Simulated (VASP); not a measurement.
# Bands of PbTe along high-symmetry lines, by element

PbTe (space group Fm3̄m, No. 225), with a = 6.462 Å. An r²SCAN calculation with spin–orbit coupling by VASP (6 × 6 × 6 k-points). The size of the dots shows how much of each state lies on each element, as shares of the weight projected on atoms.

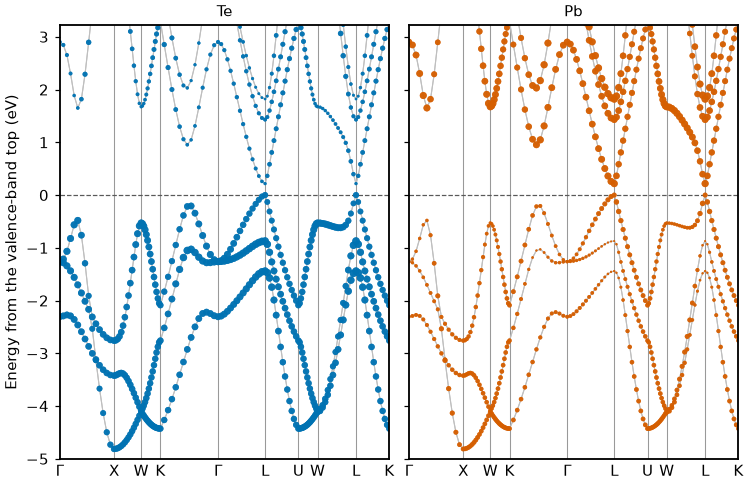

At the valence-band top, at L, 61 % of the weight lies on Te and 39 % on Pb. At the conduction-band bottom, at L, 83 % of the weight lies on Pb and 17 % on Te. Both band edges lie at L on this path. The gap is 0.22 eV and direct on this path, to within 0.01 eV.

Measured cost: 37 min on 2 MPI ranks of AMD EPYC 7R43 (Zen 3), shared host (VASP, SCF and bands, r2SCAN, spin-orbit, TePb, 2 atoms, k-mesh 6×6×6, cutoff 400 eV).
